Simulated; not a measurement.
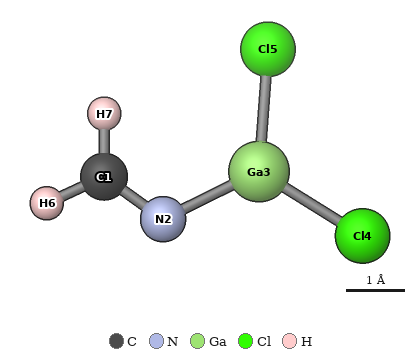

**Figure 1.** The structure as given in the input (ball-and-stick view, seen on its broad side; atoms are numbered from 1 in the order of the input). Sticks mark near contacts. Bond lengths as drawn: Cl–Ga 2.12 to 2.14 Å, C–H 1.10 Å, C–N 1.26 Å and Ga–N 1.86 Å.

# Run report: CH2Cl2GaN, molecular dynamics (part 1 of 2)

- system: CH2Cl2GaN
- method: RKS revPBE-d3bjatm/6-31G*

The geometry comes from this level: PBE0-D4/def2-TZVP. Figures and captions count atoms from 1; the log counts them from 0 in places.

**Input file**
```yaml
crystal:
  periodic: [false, false, false]
  atoms:
    - {symbol: C, position_ang: [0.233307, 0.416523, 1.363907]}
    - {symbol: N, position_ang: [-0.343920, -0.536434, 0.769283]}
    - {symbol: Ga, position_ang: [-0.310100, -0.533939, -1.091294]}
    - {symbol: Cl, position_ang: [-1.239130, -2.069521, -2.212307]}
    - {symbol: Cl, position_ang: [0.674448, 1.030392, -2.168506]}
    - {symbol: H, position_ang: [0.228441, 0.439670, 2.461355]}
    - {symbol: H, position_ang: [0.756954, 1.253310, 0.877563]}
basis:
  gaussian: {orbitals: "6-31G*"}
hamiltonian: {xc: {name: revPBE}, dispersion: d3bjatm}
md: {timestep: 2 fs, n_steps: 30, ensemble: nvt_nose_hoover, temperature: 700, initial_velocities: maxwell_boltzmann, seed: 597}
```

Hardware: 4 threads of INTEL XEON PLATINUM @ 2.30GHz, 23 GiB of memory available, shared host.

Launch command:
```bash
dft run in.yaml --threads 4 --pin off --events-out ev --progress --plain --max-ram 10444MiB
```

**Log**
```
Functional definition: revPBE
  name "revPBE"
  cite "Zhang & Yang, Phys. Rev. Lett. 80, 890 (1998) doi:10.1103/PhysRevLett.80.890"
  cite "Perdew, Burke & Ernzerhof, Phys. Rev. Lett. 77, 3865 (1996) doi:10.1103/PhysRevLett.77.3865"
  parameter kappa = 1.245
  parameter beta = 0.06672455060314922
  exchange = pbe_x(kappa = kappa, mu = beta*pi^2/3)
  correlation = pbe_c(beta = beta)
1273 factors; their error is unknown
mean field evaluation 1: about -79960.0137 eV, gradient 6.2e1 eV
mean field evaluation 2: about -79892.4370 eV, gradient 1.4e2 eV
mean field evaluation 4: about -79967.3629 eV, gradient 1.4e1 eV
mean field evaluation 8: about -79967.8192 eV, gradient 1.6e-1 eV
mean field evaluation 16: about -79967.7752 eV, gradient 1.9e-3 eV
mean field -79967.77523936 eV, -2938.7615359416 hartree, gradient 5.6e-5 eV, S^2 0.000000; 0 other end points of the search recorded, 0 dependent functions left out
the calculation of the forces begins
reference -79967.77529507 eV, -2938.7615379891 hartree; 40, 40 occupied and 67, 67 virtual orbitals, 1273 factors
md step     0: t =     0.00 fs  T =   700.0 K  F+E_penalty+E_count = -79968.18528352 eV  E_kin = 0.452410 eV  conserved = -79967.73287353 eV  (29 SCF iters)
these checks for a lower state are left out or cut short: starts, cluster_reference, orbital_swaps, neighbouring_geometries, increment
1273 factors; their error is unknown
mean field -79967.69922191 eV, -2938.7587423519 hartree, gradient 7.2e-6 eV, S^2 0.000000; 0 other end points of the search recorded, 0 dependent functions left out
the calculation of the forces begins
reference -79967.69927771 eV, -2938.7587444024 hartree; 40, 40 occupied and 67, 67 virtual orbitals, 1273 factors
md step     1: t =     2.00 fs  T =   597.4 K  F+E_penalty+E_count = -79968.10942061 eV  E_kin = 0.386088 eV  conserved = -79967.72333820 eV  (31 SCF iters, 5 dispersion substeps)
[... from here on the SCF iterations and repeated set-up lines of each step are left out, up to the last step ...]
md step     2: t =     4.00 fs  T =   465.5 K  F+E_penalty+E_count = -79968.02321380 eV  E_kin = 0.300869 eV  conserved = -79967.72239537 eV  (31 SCF iters, 5 dispersion substeps)
md step     3: t =     6.00 fs  T =   379.0 K  F+E_penalty+E_count = -79967.96557384 eV  E_kin = 0.244934 eV  conserved = -79967.72079705 eV  (31 SCF iters, 5 dispersion substeps)
md step     4: t =     8.00 fs  T =   364.0 K  F+E_penalty+E_count = -79967.95341442 eV  E_kin = 0.235251 eV  conserved = -79967.71850124 eV  (31 SCF iters, 5 dispersion substeps)
md step     5: t =    10.00 fs  T =   460.6 K  F+E_penalty+E_count = -79968.02113020 eV  E_kin = 0.297716 eV  conserved = -79967.72405388 eV  (31 SCF iters, 5 dispersion substeps)
md step     6: t =    12.00 fs  T =   551.6 K  F+E_penalty+E_count = -79968.08342495 eV  E_kin = 0.356470 eV  conserved = -79967.72805518 eV  (31 SCF iters, 5 dispersion substeps)
md step     7: t =    14.00 fs  T =   564.3 K  F+E_penalty+E_count = -79968.08970040 eV  E_kin = 0.364690 eV  conserved = -79967.72668302 eV  (31 SCF iters, 5 dispersion substeps)
md step     8: t =    16.00 fs  T =   509.6 K  F+E_penalty+E_count = -79968.05646566 eV  E_kin = 0.329326 eV  conserved = -79967.72942004 eV  (31 SCF iters, 5 dispersion substeps)
md step     9: t =    18.00 fs  T =   353.0 K  F+E_penalty+E_count = -79967.94836724 eV  E_kin = 0.228161 eV  conserved = -79967.72303827 eV  (31 SCF iters, 5 dispersion substeps)
md step    10: t =    20.00 fs  T =   242.3 K  F+E_penalty+E_count = -79967.86946204 eV  E_kin = 0.156570 eV  conserved = -79967.71618071 eV  (32 SCF iters, 5 dispersion substeps)
md step    11: t =    22.00 fs  T =   261.6 K  F+E_penalty+E_count = -79967.89058523 eV  E_kin = 0.169101 eV  conserved = -79967.72524639 eV  (31 SCF iters, 5 dispersion substeps)
md step    12: t =    24.00 fs  T =   343.2 K  F+E_penalty+E_count = -79967.93552100 eV  E_kin = 0.221829 eV  conserved = -79967.71812444 eV  (31 SCF iters, 5 dispersion substeps)
md step    13: t =    26.00 fs  T =   497.8 K  F+E_penalty+E_count = -79968.04677488 eV  E_kin = 0.321742 eV  conserved = -79967.73050961 eV  (31 SCF iters, 5 dispersion substeps)
md step    14: t =    28.00 fs  T =   547.0 K  F+E_penalty+E_count = -79968.07588211 eV  E_kin = 0.353513 eV  conserved = -79967.72922880 eV  (32 SCF iters, 5 dispersion substeps)
md step    15: t =    30.00 fs  T =   483.3 K  F+E_penalty+E_count = -79968.02651846 eV  E_kin = 0.312385 eV  conserved = -79967.72242597 eV  (32 SCF iters, 5 dispersion substeps)
md step    16: t =    32.00 fs  T =   402.7 K  F+E_penalty+E_count = -79967.97895962 eV  E_kin = 0.260257 eV  conserved = -79967.72830555 eV  (31 SCF iters, 5 dispersion substeps)
md step    17: t =    34.00 fs  T =   283.7 K  F+E_penalty+E_count = -79967.88769380 eV  E_kin = 0.183334 eV  conserved = -79967.71505864 eV  (31 SCF iters, 5 dispersion substeps)
md step    18: t =    36.00 fs  T =   305.0 K  F+E_penalty+E_count = -79967.90636898 eV  E_kin = 0.197090 eV  conserved = -79967.72101454 eV  (31 SCF iters, 5 dispersion substeps)
md step    19: t =    38.00 fs  T =   426.6 K  F+E_penalty+E_count = -79967.98956589 eV  E_kin = 0.275732 eV  conserved = -79967.72697397 eV  (31 SCF iters, 5 dispersion substeps)
md step    20: t =    40.00 fs  T =   501.2 K  F+E_penalty+E_count = -79968.03209665 eV  E_kin = 0.323905 eV  conserved = -79967.72321826 eV  (31 SCF iters, 5 dispersion substeps)
md step    21: t =    42.00 fs  T =   566.2 K  F+E_penalty+E_count = -79968.07774533 eV  E_kin = 0.365908 eV  conserved = -79967.72912949 eV  (31 SCF iters, 5 dispersion substeps)
md step    22: t =    44.00 fs  T =   515.0 K  F+E_penalty+E_count = -79968.04204162 eV  E_kin = 0.332846 eV  conserved = -79967.72885794 eV  (31 SCF iters, 5 dispersion substeps)
md step    23: t =    46.00 fs  T =   379.9 K  F+E_penalty+E_count = -79967.94034953 eV  E_kin = 0.245504 eV  conserved = -79967.71654793 eV  (31 SCF iters, 5 dispersion substeps)
md step    24: t =    48.00 fs  T =   327.8 K  F+E_penalty+E_count = -79967.91338918 eV  E_kin = 0.211878 eV  conserved = -79967.72492289 eV  (32 SCF iters, 5 dispersion substeps)
md step    25: t =    50.00 fs  T =   277.5 K  F+E_penalty+E_count = -79967.87440627 eV  E_kin = 0.179343 eV  conserved = -79967.72003240 eV  (31 SCF iters, 5 dispersion substeps)
md step    26: t =    52.00 fs  T =   300.6 K  F+E_penalty+E_count = -79967.88565789 eV  E_kin = 0.194272 eV  conserved = -79967.71794642 eV  (32 SCF iters, 5 dispersion substeps)
md step    27: t =    54.00 fs  T =   395.1 K  F+E_penalty+E_count = -79967.95552293 eV  E_kin = 0.255330 eV  conserved = -79967.72878949 eV  (31 SCF iters, 5 dispersion substeps)
md step    28: t =    56.00 fs  T =   438.1 K  F+E_penalty+E_count = -79967.97041962 eV  E_kin = 0.283143 eV  conserved = -79967.71842871 eV  (32 SCF iters, 5 dispersion substeps)
md step    29: t =    58.00 fs  T =   495.0 K  F+E_penalty+E_count = -79968.01607150 eV  E_kin = 0.319917 eV  conserved = -79967.73028501 eV  (31 SCF iters, 5 dispersion substeps)
these checks for a lower state are left out or cut short: starts, cluster_reference, orbital_swaps, neighbouring_geometries, increment
1273 factors; their error is unknown
mean field -79967.58070565 eV, -2938.7543869597 hartree, gradient 8.7e-6 eV, S^2 0.000000; 0 other end points of the search recorded, 0 dependent functions left out
the calculation of the forces begins
reference -79967.58076093 eV, -2938.7543889912 hartree; 40, 40 occupied and 67, 67 virtual orbitals, 1273 factors
1273 factors; their error is unknown
mean field evaluation 256: about -79900.2844 eV, gradient 1.4e2 eV
mean field -79967.58070565 eV, -2938.7543869597 hartree, gradient 2.0e-5 eV, S^2 0.000000; 1 other end points of the search recorded, 0 dependent functions left out
the calculation of the forces begins
reference -79967.58076093 eV, -2938.7543889912 hartree; 40, 40 occupied and 67, 67 virtual orbitals, 1273 factors
md step    30: t =    60.00 fs  T =   431.6 K  F+E_penalty+E_count = -79967.96889574 eV  E_kin = 0.278952 eV  conserved = -79967.72713410 eV  (31 SCF iters, 5 dispersion substeps)
```

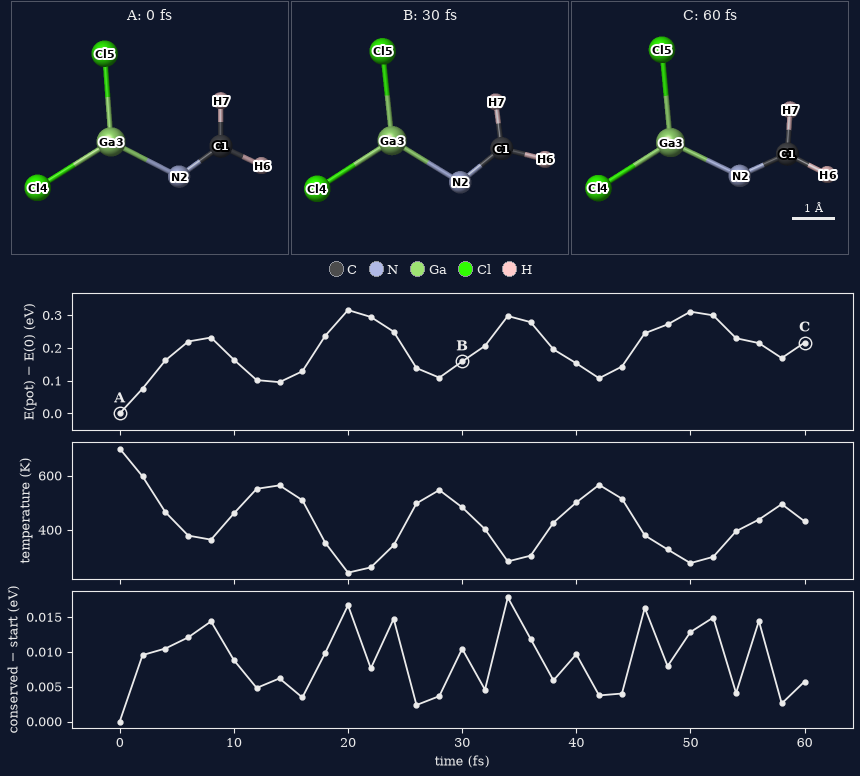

**Figure 2.** Frames of the molecular dynamics (ball-and-stick, seen at an oblique angle) above the curves, on which the letters mark them. The trajectory kept here has 31 frames over 60 fs. The temperature starts at 700 K, ranges from 242 to 700 K and averages 408 K over the second half. The potential energy ends 0.216 eV above its first value. The conserved quantity stays within 0.018 eV. After an unweighted best fit of the last frame on the first, the root-mean-square displacement is 0.23 Å.

```
Total energy: -79967.96895102 eV, -2938.7686547137 hartree
Atom 0 at     0.067843     0.396889     1.571682 Å, force     1.707237     0.755348    -1.757003 eV/Å
Atom 1 at    -0.437299    -0.455850     0.759538 Å, force    -0.819090    -0.379164     1.284042 eV/Å
Atom 2 at    -0.183244    -0.618718    -1.076002 Å, force     0.339287     1.272431    -0.613039 eV/Å
Atom 3 at    -1.334350    -2.017248    -2.201003 Å, force    -0.017633    -0.296752    -0.090290 eV/Å
Atom 4 at     0.621790     1.121911    -2.290396 Å, force    -0.208748    -0.717996     0.496638 eV/Å
Atom 5 at    -0.248803     0.548661     2.621131 Å, force    -0.264666    -0.312546    -0.115761 eV/Å
Atom 6 at     0.929502     1.065601     1.208855 Å, force    -0.736386    -0.321320     0.795414 eV/Å
Dipole moment:     0.225997     0.055383     0.619250 e Å
```

**Trajectory as extended XYZ (Å, eV, eV/Å), 28 of the 31 frames kept, from step=0 to step=30**
```
7
Properties=species:S:1:pos:R:3:forces:R:3 step=0 time_fs=0.0 energy=-79968.18528 temperature=700.0
C     0.2333    0.4165    1.3639    0.5530   0.9155   0.4383
N    -0.3439   -0.5364    0.7693   -0.7857  -1.2781  -0.0300
Ga   -0.3101   -0.5339   -1.0913    0.0088   0.0141  -0.0470
Cl   -1.2391   -2.0695   -2.2123   -0.2607  -0.4312  -0.3118
Cl    0.6744    1.0304   -2.1685    0.2766   0.4386  -0.3269
H     0.2284    0.4397    2.4614    0.0063   0.0189   0.3660
H     0.7570    1.2533    0.8776    0.2016   0.3223  -0.0886
7
Properties=species:S:1:pos:R:3:forces:R:3 step=1 time_fs=2.0 energy=-79968.10942 temperature=597.4
C     0.2265    0.4049    1.3689    0.4935   1.1250   1.0593
N    -0.3599   -0.5378    0.7686   -0.8143  -1.4925   0.4979
Ga   -0.3002   -0.5327   -1.0909   -0.1564  -0.1309  -0.0399
Cl   -1.2444   -2.0682   -2.2122   -0.1973  -0.3539  -0.2482
Cl    0.6687    1.0294   -2.1709    0.3286   0.4995  -0.3563
H     0.2872    0.5399    2.4885   -0.3295  -0.6060  -0.4742
H     0.7085    1.2160    0.8484    0.6754   0.9588  -0.4386
7
Properties=species:S:1:pos:R:3:forces:R:3 step=2 time_fs=4.0 energy=-79968.02321 temperature=465.5
C     0.2212    0.3969    1.3773    0.7800   1.8735   0.2452
N    -0.3781   -0.5433    0.7693   -0.5413  -1.2082   1.1179
Ga   -0.2904   -0.5316   -1.0904   -0.3122  -0.2690  -0.0194
Cl   -1.2500   -2.0672   -2.2123   -0.1344  -0.2788  -0.1907
Cl    0.6632    1.0289   -2.1737    0.3720   0.5499  -0.3776
H     0.3333    0.6170    2.4974   -0.5749  -1.0493  -0.8156
H     0.6859    1.2153    0.8025    0.4108   0.3819   0.0403
7
Properties=species:S:1:pos:R:3:forces:R:3 step=3 time_fs=6.0 energy=-79967.96557 temperature=379.0
C     0.2184    0.3948    1.3866    0.7415   2.0287  -1.5456
N    -0.3978   -0.5521    0.7731   -0.0356  -0.5372   1.6719
Ga   -0.2808   -0.5306   -1.0900   -0.4580  -0.3963   0.0446
Cl   -1.2556   -2.0666   -2.2126   -0.0748  -0.2097  -0.1428
Cl    0.6582    1.0291   -2.1769    0.4092   0.5933  -0.3972
H     0.3575    0.6539    2.4752   -0.6296  -1.1190  -0.3068
H     0.6791    1.2293    0.7581    0.0474  -0.3599   0.6759
7
Properties=species:S:1:pos:R:3:forces:R:3 step=4 time_fs=8.0 energy=-79967.95341 temperature=364.0
C     0.2180    0.3994    1.3908    0.1739   1.1579  -3.2035
N    -0.4177   -0.5624    0.7815    0.5121   0.2183   1.9181
Ga   -0.2714   -0.5299   -1.0896   -0.6050  -0.5227   0.1624
Cl   -1.2614   -2.0661   -2.2131   -0.0193  -0.1478  -0.1050
Cl    0.6536    1.0299   -2.1805    0.4431   0.6338  -0.4160
H     0.3575    0.6479    2.4411   -0.4921  -0.8305   0.8143
H     0.6740    1.2295    0.7396   -0.0126  -0.5089   0.8296
7
Properties=species:S:1:pos:R:3:forces:R:3 step=6 time_fs=12.0 energy=-79968.08343 temperature=551.6
C     0.2165    0.4153    1.3694   -1.2714  -1.5196  -0.3521
N    -0.4519   -0.5796    0.8136    1.1947   1.1776   0.9912
Ga   -0.2537   -0.5293   -1.0884   -0.9133  -0.7890   0.4692
Cl   -1.2729   -2.0657   -2.2143    0.0779  -0.0438  -0.0512
Cl    0.6459    1.0336   -2.1891    0.4861   0.6787  -0.4220
H     0.3057    0.5506    2.4742   -0.2902  -0.3561  -0.2930
H     0.6732    1.1915    0.7808    0.7162   0.8523  -0.3421
7
Properties=species:S:1:pos:R:3:forces:R:3 step=7 time_fs=14.0 energy=-79968.08970 temperature=564.3
C     0.2108    0.4181    1.3530   -1.1935  -1.6338   1.2140
N    -0.4645   -0.5838    0.8346    1.2217   1.2197   0.0124
Ga   -0.2456   -0.5297   -1.0875   -1.0483  -0.9016   0.5967
Cl   -1.2785   -2.0656   -2.2151    0.1184  -0.0012  -0.0300
Cl    0.6428    1.0365   -2.1941    0.4843   0.6647  -0.3963
H     0.2615    0.4773    2.4989   -0.0774   0.0888  -1.1683
H     0.7053    1.2054    0.7957    0.4949   0.5634  -0.2286
```

The run behind this (7 atoms in its input) needed 18 s on 4 threads of Intel Xeon Platinum 8581C. The machine was shared, so the time is rough. The program was a development build.
